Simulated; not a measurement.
# The (211) face of bcc Ta (12-atom slab): surface electronic structure, part 2 of 3

How far below the vacuum do the levels of the (211) face of bcc Ta (12-atom slab) lie, and where along the normal do they sit?

DFT, PBEsol, plane-wave PAW, default files, scalar-relativistic (the session's first sound run).

So far, work function, upper face (eV): step 3 (relaxation) 4.03.

### 4. Layer-resolved bands, DOS and potential

This is the main run. States are solved along the surface zone's path and weighed by where they lie along the normal, since photoemission sees the top layers.

Contents of input.yaml:

```yaml
crystal:
  lattice:
    - [5.4766761838, 0.0, 0.0]
    - [-6.970315143, 2.4391022067, 0.0]
    - [0.0, 0.0, 28.8309092157]
  atoms:
    - { symbol: Ta, position: [0.1349789834, 0.1349789834, 0.7477548009] }
    - { symbol: Ta, position: [0.7325137832, 0.2325137832, 0.7086679508] }
    - { symbol: Ta, position: [0.4224802795, 0.4224802795, 0.6615799423] }
    - { symbol: Ta, position: [0.0852048824, 0.5852048824, 0.615452082] }
    - { symbol: Ta, position: [0.75, 0.75, 0.570146824] }
    - { symbol: Ta, position: [0.416666667, 0.916666667, 0.523382275] }
    - { symbol: Ta, position: [0.083333333, 0.083333333, 0.476617725] }
    - { symbol: Ta, position: [0.75, 0.25, 0.429853176] }
    - { symbol: Ta, position: [0.4147951176, 0.4147951176, 0.384547918] }
    - { symbol: Ta, position: [0.0775197205, 0.5775197205, 0.3384200577] }
    - { symbol: Ta, position: [0.7674862168, 0.7674862168, 0.2913320492] }
    - { symbol: Ta, position: [0.3650210166, 0.8650210166, 0.2522451991] }
kpoints:
  mp_grid: { grid: [20, 20, 1] }
scf:
  occupations: { method: fermi_dirac, width: 0.05 }
  n_extra_bands: 13
hamiltonian:
  xc: pbesol
  pseudopotentials: { kind: paw }
output:
  forces: true
  write_potential: true
  volumetric_format: []
  dos:
    projected: true
    de: 0.05
    e_range: [-30, 12]
    method: { smearing: { sigma: 0.15, scheme: gaussian } }
  eigenstates:
    kpoints:
      - [0.5, 0.0, 0.0]
      - [0.45, 0.0, 0.0]
      - [0.4, 0.0, 0.0]
      - [0.35, 0.0, 0.0]
      - [0.3, 0.0, 0.0]
      - [0.25, 0.0, 0.0]
      # [... 28 more points ...]
      - [0.25, -0.25, 0.0]
      - [0.375, -0.375, 0.0]
    e_range: [-8.0, 4.0]
    unfold:
      supercell_matrix: [[1, 0, 0], [0, 1, 0], [0, 0, 1]]
      layers:
        axis: 3
        edges: [0.113505, 0.314876, 0.437368, 0.562632, 0.685123, 0.886494]
```

Launch:

```sh
$ dft run input.yaml --threads 4 --pin off --max-ram 14336MiB --backend cpu --events-out ev --progress --plain --runs-dir out
```

Numbers of over 12 decimals in the logs are rounded to 6 here.

Log:

```text
[...]
Crystal: 12 atoms, lattice volume = 385.128 Å³
Basis set: ecut = 420 eV, 7543 PW (Γ), FFT grids on a1+a2, −2a1−a2, a3, exchange–correlation on 40×64×400 points (8 copies of the dense FFT grid, shifted against one another)
Bands: 91, of which v1, the nominal top of the filled ones, is band 78 counted from 1 (77 counted from 0)
Symmetry: 4 space group operations
[...]
k-points: 121 of 400
[...]
SCF iter   1: F=—  HF=-117673.481611 eV  |F-HF|=—  |Δ(HF+E_count)|=         —  Δρ=1.21e-2  dr2=2.89e1  ethr=1.77e-3  ⟨swp⟩=9.4  Hψ=52340  notcnv=0  defer=71
[...]
SCF iter   8: F=-117673.106055 eV  HF=-117673.106055 eV  |F-HF|=1.95e-8  |Δ(HF+E_count)|=   1.91e-7  Δρ=2.66e-6  dr2=8.81e-8  ethr=6.41e-11  ⟨swp⟩=26.3  Hψ=105156  notcnv=0
SCF 1 converged in 8 iterations: F = -117673.106055 eV  dr2 = 8.81e-8
[...]
SCF converged after 8 iterations
Free energy (F): -117673.106055 eV
[...]
Internal energy: -117672.967234 eV  (E = F + TS)
E sigma→0 (E₀):  -117673.036645 eV
Entropy (-TS):   -0.138820 eV (-11.568 meV/atom)
Fermi energy:    8.713089 eV
[...]
--- Forces (eV/Å), atoms counted from 1 ---
  atom   1  Ta    -0.00412267     0.00673230    -0.01205872
  atom   2  Ta     0.00359752    -0.00587472     0.01242430
  atom   3  Ta    -0.00136297     0.00222572     0.00284460
  atom   4  Ta    -0.00212770     0.00347452     0.00364262
  atom   5  Ta     0.01621427    -0.02647780    -0.18870568
  atom   6  Ta     0.00953881    -0.01557681     0.01390369
  atom   7  Ta    -0.00953881     0.01557681    -0.01390369
  atom   8  Ta    -0.01621427     0.02647780     0.18870568
  atom   9  Ta     0.00212770    -0.00347452    -0.00364262
  atom  10  Ta     0.00136297    -0.00222572    -0.00284460
  atom  11  Ta    -0.00359752     0.00587472    -0.01242430
  atom  12  Ta     0.00412267    -0.00673230     0.01205872
  max |Σ_I F_I| component: 4.34e-18 eV/Å
--- Band table (eV; the first three rows and the last of 121) ---
  k-point 0: bands = [... 74 lower, 8.4252, 8.6474, 8.7310, 8.8929, 8.9940, 9.0405, 9.2268, 9.3953, ... 9 higher]
  k-point 1: bands = [... 74 lower, 8.4821, 8.6269, 8.7214, 8.9077, 8.9601, 9.0558, 9.2370, 9.3417, ... 9 higher]
  k-point 2: bands = [... 74 lower, 8.5314, 8.5846, 8.7581, 8.8333, 8.8882, 9.0311, 9.1445, 9.1873, ... 9 higher]
  k-point 120: bands = [... 74 lower, 8.3087, 8.3087, 8.3648, 8.3648, 8.5996, 8.5996, 9.0040, 9.0040, ... 9 higher]
```

Elapsed: 99 s, on 4 threads of Arm Neoverse V2, shared host; peak memory 2.8 GiB.

This step gave:

| Item | Value |
| --- | --- |
| free energy | -117673.1061 eV |
| energy at zero smearing | -117673.0366 eV |
| smearing term TS | 0.1388 eV |
| Fermi energy | 8.713 eV |
| share of occupied states in no projected shell | 0.016 of the occupied states in the window |
| DOS at the Fermi level | 16.84 states/eV/cell |
| work function, upper face | 4.037 eV |
| work function, lower face | 4.037 eV |

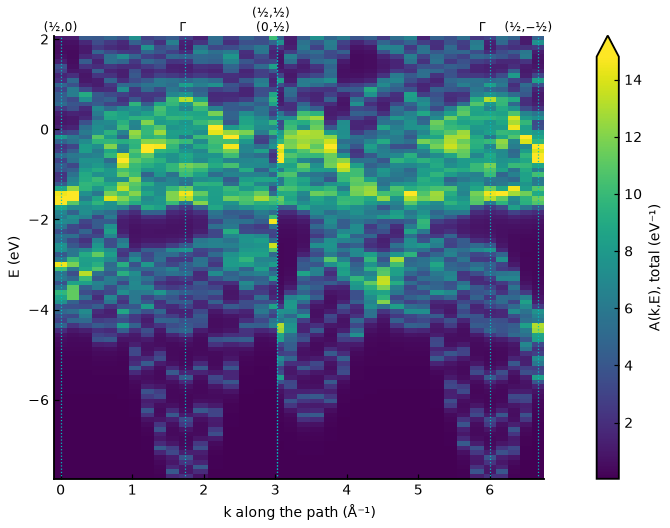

A(k,E), total over k along the path and E. Zero: Fermi level.

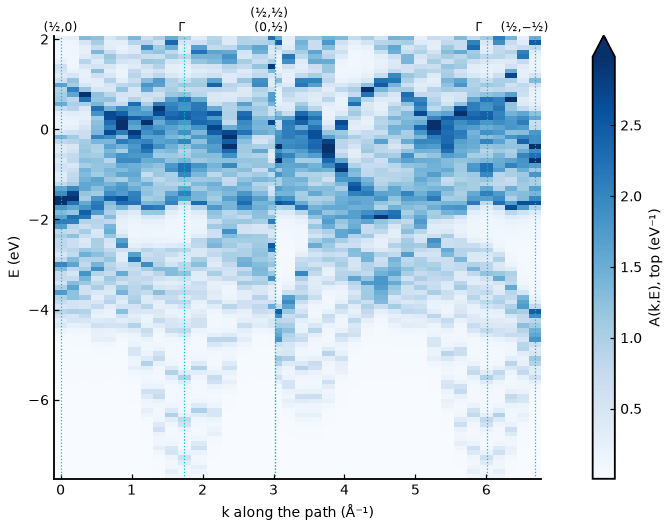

A(k,E), top over k along the path and E. Zero: Fermi level.

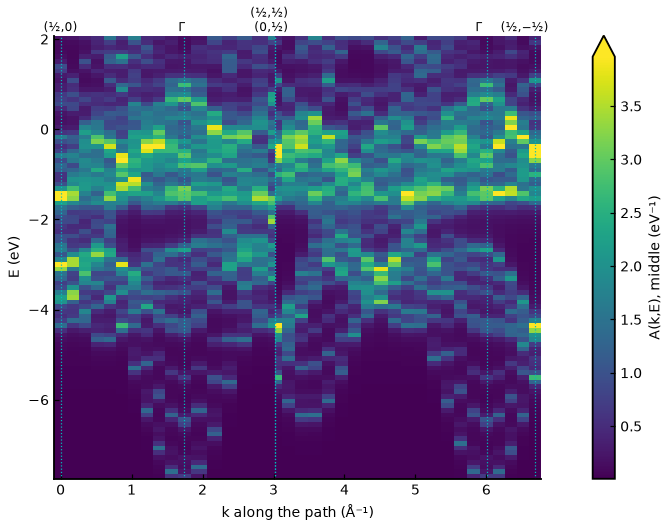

A(k,E), middle over k along the path and E. Zero: Fermi level.

Peaks of A(k,E) at the labelled points: for each region the eleven nearest the zero at most, each over 6 % of that point's highest, and the highest may be left out; weight and spread sum the levels within three half widths or 0.3 eV, so near peaks share levels. Peaks of the spectral function, the first 40 of 155 rows:

| point | weight on | E (eV) | A (1/eV) | weight near the peak | rms spread of levels (eV) |
| --- | --- | --- | --- | --- | --- |
| (½,0) | total | -2.1 | 6.998 | 3 | 0.167 |
| (½,0) | total | -2.02 | 7.276 | 3 | 0.134 |
| (½,0) | total | -1.54 | 25.86 | 10 | 0.117 |
| (½,0) | total | -0.84 | 5.132 | 2 | 0.132 |
| (½,0) | total | -0.58 | 5.061 | 2 | 0.132 |
| (½,0) | total | -0.2 | 8.325 | 2 | 0.01 |
| (½,0) | total | 0.56 | 5.074 | 2 | 0.089 |
| (½,0) | total | 0.72 | 5.292 | 3 | 0.174 |
| (½,0) | total | 0.96 | 4.781 | 2 | 0.123 |
| (½,0) | total | 1.36 | 4.415 | 1 | 0 |
| (½,0) | top | -2.1 | 2.136 | 0.883 | 0.148 |
| (½,0) | top | -2.02 | 2.196 | 0.828 | 0.111 |
| (½,0) | top | -1.58 | 4.994 | 1.792 | 0.118 |
| (½,0) | top | -1.32 | 1.594 | 1.66 | 0.101 |
| (½,0) | top | -0.84 | 0.683 | 0.228 | 0.131 |
| (½,0) | top | -0.58 | 0.594 | 0.228 | 0.131 |
| (½,0) | top | -0.2 | 1.486 | 0.357 | 0.01 |
| (½,0) | top | 0.56 | 1.519 | 0.539 | 0.088 |
| (½,0) | top | 0.72 | 1.274 | 0.913 | 0.185 |
| (½,0) | top | 0.98 | 1.66 | 0.592 | 0.118 |
| (½,0) | top | 1.36 | 0.779 | 0.165 | 0 |
| (½,0) | middle | -2.4 | 1.088 | 0.65 | 0.161 |
| (½,0) | middle | -2 | 1.017 | 0.424 | 0.126 |
| (½,0) | middle | -1.78 | 1.6 | 1.146 | 0.169 |
| (½,0) | middle | -1.5 | 6.152 | 2.116 | 0.115 |
| (½,0) | middle | -0.84 | 1.587 | 0.67 | 0.132 |
| (½,0) | middle | -0.58 | 1.628 | 0.67 | 0.132 |
| (½,0) | middle | -0.2 | 1.708 | 0.406 | 0.01 |
| (½,0) | middle | 0.56 | 0.896 | 0.346 | 0.089 |
| (½,0) | middle | 0.72 | 0.858 | 0.385 | 0.132 |
| (½,0) | middle | 1.36 | 1.117 | 0.267 | 0 |
| Γ | total | -1.44 | 14.57 | 6 | 0.085 |
| Γ | total | -0.78 | 11.97 | 7 | 0.175 |
| Γ | total | -0.6 | 8.89 | 5 | 0.133 |
| Γ | total | -0.3 | 10.23 | 4 | 0.157 |
| Γ | total | 0 | 8.662 | 6 | 0.216 |
| Γ | total | 0.3 | 10.52 | 5 | 0.164 |
| Γ | total | 0.52 | 8.023 | 6 | 0.173 |
| Γ | total | 0.68 | 13.73 | 5 | 0.149 |
| Γ | total | 1 | 8.47 | 2 | 0.026 |

The DOS has structure finer than the step of the table below, so its rows give means over 1 eV, whole bins alone (the curve runs from -9.62 to 1.77 eV). Peaks (eV: height): total -2.9: 12.2, -1.4: 22.4, -0.3: 19.1; Ta 5d -2.9: 10.3, -1.4: 21.5; Ta 6s -4.3: 2.88, -0.2: 1.61; Ta 6p* -2.9: 0.273, 0.3: 1.03, 1.0: 1.04.

* holds the states left over by the projection beside any projected weight of its own. DOS against E, zero at the Fermi level; means over each step; values in states/eV/cell:

| E (eV) | total | Ta 5d | Ta 6s | Ta 6p* |
| --- | --- | --- | --- | --- |
| -9 | 0 | 0 | 0 | 0 |
| -8 | 0.102 | 2.1e-4 | 0.101 | 8.5e-4 |
| -7 | 0.711 | 0.0129 | 0.683 | 0.0151 |
| -6 | 1.34 | 0.104 | 1.20 | 0.0434 |
| -5 | 2.61 | 0.669 | 1.85 | 0.0855 |
| -4 | 7.50 | 4.76 | 2.58 | 0.156 |
| -3 | 10.6 | 8.70 | 1.63 | 0.231 |
| -2 | 10.2 | 9.38 | 0.543 | 0.254 |
| -1 | 17.7 | 16.4 | 0.699 | 0.600 |
| 0 | 15.9 | 13.6 | 1.34 | 1.00 |
| 1 | 7.01 | 5.52 | 0.639 | 0.857 |

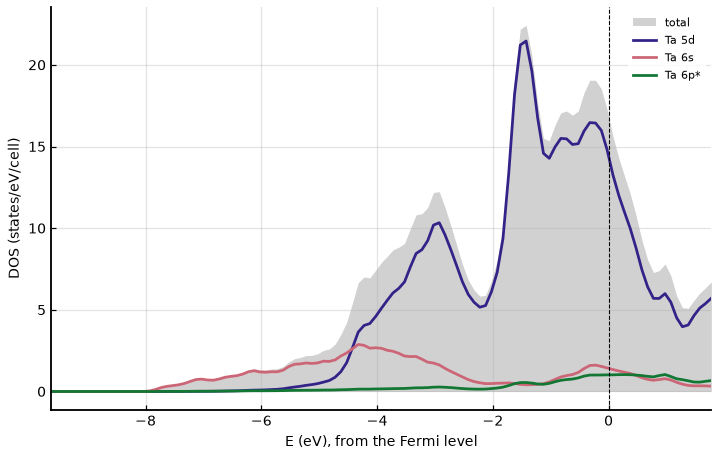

DOS against E.

This run's widths, added to any smearing of the DOS itself: Gaussian 0.15 eV, Lorentzian 0.05 eV plus 0.03 an eV of depth. Table of intensity by binding energy, zero at the Fermi level; values in % of the maximum within 13 eV:

| binding energy (eV) | 21.2 eV | 60 eV | 400 eV | 1486.7 eV | 5414.7 eV |
| --- | --- | --- | --- | --- | --- |
| -1 | 0.729 | 0.748 | 0.747 | 0.738 | 0.756 |
| 0 | 42.0 | 44.7 | 42.7 | 41.9 | 42.7 |
| 1 | 76.2 | 76.8 | 76.6 | 76.3 | 76.8 |
| 2 | 38.3 | 42.3 | 38.7 | 37.7 | 38.0 |
| 3 | 47.4 | 46.0 | 49.4 | 49.1 | 51.2 |
| 4 | 23.7 | 23.5 | 27.1 | 26.1 | 29.5 |
| 5 | 3.75 | 3.87 | 6.15 | 5.38 | 7.82 |
| 6 | 0.955 | 1.09 | 2.56 | 2.03 | 3.67 |
| 7 | 0.321 | 0.402 | 1.25 | 0.948 | 1.90 |
| 8 | 0.153 | 0.164 | 0.293 | 0.249 | 0.396 |
| 9 | 0.102 | 0.105 | 0.132 | 0.123 | 0.154 |

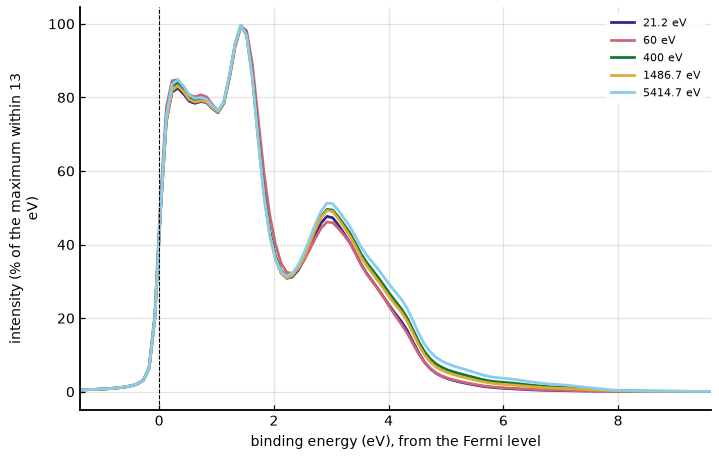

Intensity against binding energy.

Maxima picked by a test of local sharpness, so broad peaks and shoulders can be missing; peaks within 0.45 eV of a curve's cut are left out. Valence peaks, by row:

| photon energy (eV) | binding energy (eV) | height (% of the maximum within 13 eV) | main shell | its share (%) |
| --- | --- | --- | --- | --- |
| 21.2 | 2.95 | 47.87 | Ta 5d | 99.8 |
| 21.2 | 1.45 | 100 | Ta 5d | 99.87 |
| 21.2 | 0.75 | 79 | Ta 5d | 99.77 |
| 21.2 | 0.3 | 82.69 | Ta 5d | 99.7 |
| 60 | 2.95 | 46.35 | Ta 5d | 99.34 |
| 60 | 1.45 | 100 | Ta 5d | 99.83 |
| 60 | 0.75 | 80.79 | Ta 5d | 99.66 |
| 60 | 0.3 | 85.12 | Ta 5d | 99.55 |
| 400 | 2.95 | 49.82 | Ta 5d | 95.22 |
| 400 | 1.45 | 100 | Ta 5d | 99.08 |
| 400 | 0.75 | 79.8 | Ta 5d | 97.92 |
| 400 | 0.3 | 84.23 | Ta 5d | 97.02 |
| 1487 | 2.95 | 49.53 | Ta 5d | 96.75 |
| 1487 | 1.45 | 100 | Ta 5d | 99.36 |
| 1487 | 0.75 | 79.19 | Ta 5d | 98.55 |
| 1487 | 0.3 | 83.28 | Ta 5d | 97.88 |
| 5415 | 2.95 | 51.54 | Ta 5d | 92.35 |
| 5415 | 1.45 | 100 | Ta 5d | 98.5 |
| 5415 | 0.3 | 84.94 | Ta 5d | 95 |

The planar mean, electrostatic potential oscillates, so the rows of the table below give means over windows of 1.3 Å about each position, cut where the curve ends. Its maxima inside the range that stand out by 2 % of the span (Å: eV): 9.1: -8.79, 10.4: -9.16, 11.7: -9.47, 13.1: -8.87, 14.4: -8.85, 15.7: -8.87, 17.2: -9.47, 18.5: -9.16, 19.7: -8.79. Its minima: 7.5: -12.4, 9.8: -11.1, 11.1: -11.3, 12.4: -11.2, 13.7: -11.0, 15.1: -11.0, 16.4: -11.2, 17.7: -11.3, 19.0: -11.1, 21.3: -12.4.

From the Fermi level. The planar mean, electrostatic potential by z; means over each step:

| z (Å) | planar mean, electrostatic potential (eV) |
| --- | --- |
| 0.65 | 4.04 |
| 1.95 | 4.04 |
| 3.25 | 4.03 |
| 4.55 | 3.94 |
| 5.85 | 2.06 |
| 7.15 | -9.31 |
| 8.45 | -11.1 |
| 9.75 | -10.1 |
| 11.05 | -10.3 |
| 12.35 | -10.2 |
| 13.65 | -9.96 |
| 14.95 | -9.96 |
| 16.25 | -10.1 |
| 17.55 | -10.3 |
| 18.85 | -10.1 |
| 20.15 | -10.5 |
| 21.45 | -10.8 |
| 22.75 | 0.772 |
| 24.05 | 3.86 |
| 25.35 | 4.03 |
| 26.65 | 4.04 |
| 27.95 | 4.04 |

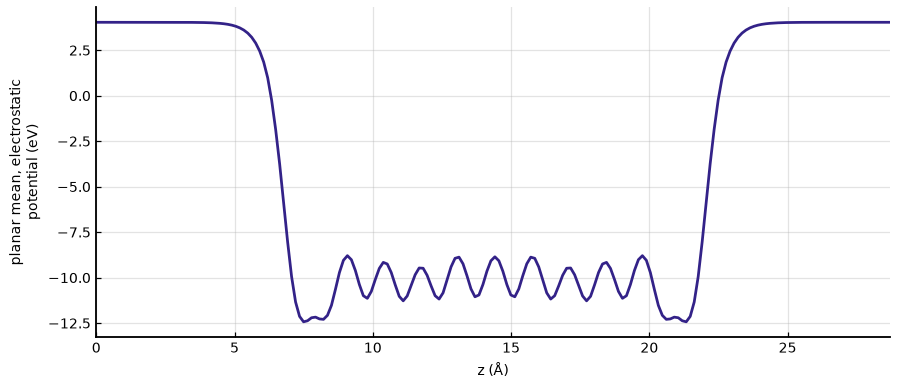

Planar mean, electrostatic potential against z.

Shapes are the site's partial DOS without matrix elements, which overweights lines from ligand s bands. Table of intensity, Ta L-beta5 by emission energy less the core level's binding energy, zero at the Fermi level; read off at these points:

| emission energy less the core level's binding energy (eV) | intensity, Ta L-beta5 (% of the unpolarised maximum) |
| --- | --- |
| -9.0 | 13.6 |
| -8.0 | 18.0 |
| -7.0 | 24.7 |
| -6.0 | 34.9 |
| -5.0 | 49.6 |
| -4.0 | 68.0 |
| -3.0 | 85.9 |
| -2.0 | 98.1 |
| -1.5 | 100.0 |
| -1.0 | 97.9 |
| 0.0 | 82.1 |
| 1.0 | 59.4 |

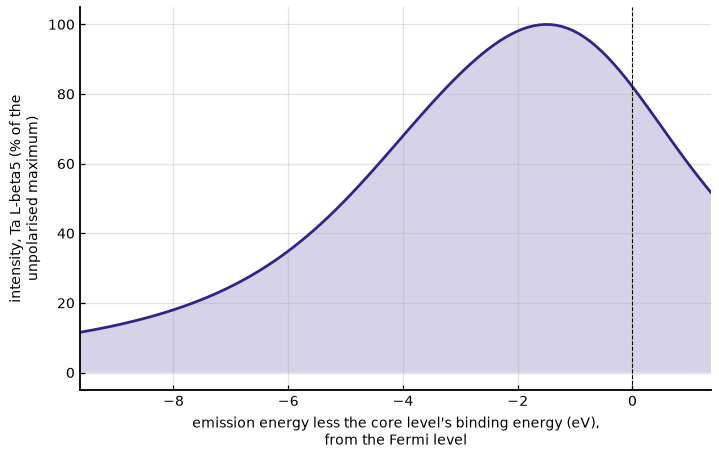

Intensity, Ta L-beta5, plotted against emission energy less the core level's binding energy.

The spectra weight each projected shell by its atomic cross section (Dirac–Hartree–Slater) and angular factor, for linear light with the analyser at 54.7° from the polarisation. Broadening, on top of any smearing of the DOS itself: a Gaussian of 0.15 eV and a Lorentzian of 0.05 eV plus 0.03 times the binding energy (full widths), Fermi edge at 300 K. Each atom is damped by exp[−depth/(λ cos θ)], θ = 30° from the normal, λ from the universal curve. The files freeze Ta 4f, so the spectra stop above those lines. Curves are cut 10 eV under the photon energy, above any shell that the free atom's threshold puts out of reach, or at the lower edge of the window: 9.7 eV at 21.2 eV, 9.7 eV at 60 eV, 9.7 eV at 400 eV, 9.7 eV at 1486.7 eV and 9.7 eV at 5414.7 eV. A star in tables and legends marks shells that hold the states left over by the projection (1.6 % of the filled ones), a stand-in for orbitals that the files don't project on. Dipole terms alone, which is rough above 3 keV; no background, satellites or final-state effects.

How the area divides among the shells (%):

| shell | 21.2 eV | 60 eV | 400 eV | 1486.7 eV | 5414.7 eV |
| --- | --- | --- | --- | --- | --- |
| Ta 6s | 0.1 | 0.6 | 5.4 | 3.7 | 8.7 |
| Ta 5d | 99.7 | 99.2 | 94.3 | 96.0 | 90.8 |

Regions along c: top from 19.8 to 25.6 Å, middle from 12.6 to 16.2 Å.

States with weight above 0.08 nearest the zero at (0,½) of the zone, within the window kept, -7.8 to 2.1 eV (levels that the program groups as degenerate share a row):

| E (eV) | weight, total | weight, top | weight, middle |
| --- | --- | --- | --- |
| -1.68 | 2.00 | 0.36 | 0.57 |
| -1.52 | 2.00 | 0.17 | 0.61 |
| -1.14 | 2.00 | 0.28 | 0.29 |
| -0.86 | 2.00 | 0.41 | 0.45 |
| -0.34 | 2.00 | 0.25 | 0.66 |
| -0.05 | 2.00 | 0.24 | 0.45 |
| 0.15 | 2.00 | 0.62 | 0.27 |
| 0.60 | 2.00 | 0.31 | 0.47 |
| 0.74 | 2.00 | 0.40 | 0.52 |
| 1.39 | 2.00 | 0.71 | 0.16 |

States with weight above 0.08 nearest the zero at (½,½) of the zone, within the window kept, -7.8 to 2.1 eV (levels that the program groups as degenerate share a row):

| E (eV) | weight, total | weight, top | weight, middle |
| --- | --- | --- | --- |
| -1.31 | 2.00 | 0.30 | 0.33 |
| -1.01 | 2.00 | 0.35 | 0.52 |
| -0.71 | 2.00 | 0.46 | 0.21 |
| -0.66 | 2.00 | 0.40 | 0.32 |
| -0.55 | 2.00 | 0.12 | 1.05 |
| -0.40 | 2.00 | 0.24 | 0.58 |
| -0.35 | 2.00 | 0.46 | 0.31 |
| -0.11 | 2.00 | 0.48 | 0.29 |
| 0.29 | 2.00 | 0.44 | 0.31 |
| 1.08 | 2.00 | 0.32 | 0.50 |

The largest force component on a free atom is 0.012 eV/Å, so the atoms are at rest for these settings too. At the Fermi level the DOS is 16.84 states/eV a cell, and on the broadened curves Ta 5d holds 86 % of the total there.

(Part 2 of 3 ends here.)

[Logs are printed without paths, hosts, clocks, repeated set-up lines and the standing remarks that a program may print on its own settings, such as how far it seeks lower states.]

[Hosts, paths, dates, database ids (printed as entryN), source tags and the programs' standing remarks are cut or masked in the printed files.]

[Maps of the electrostatic potential energy from the program leave out the sawtooth potential of an applied field or a dipole correction, so their vacuum need not be flat; work functions include it.]
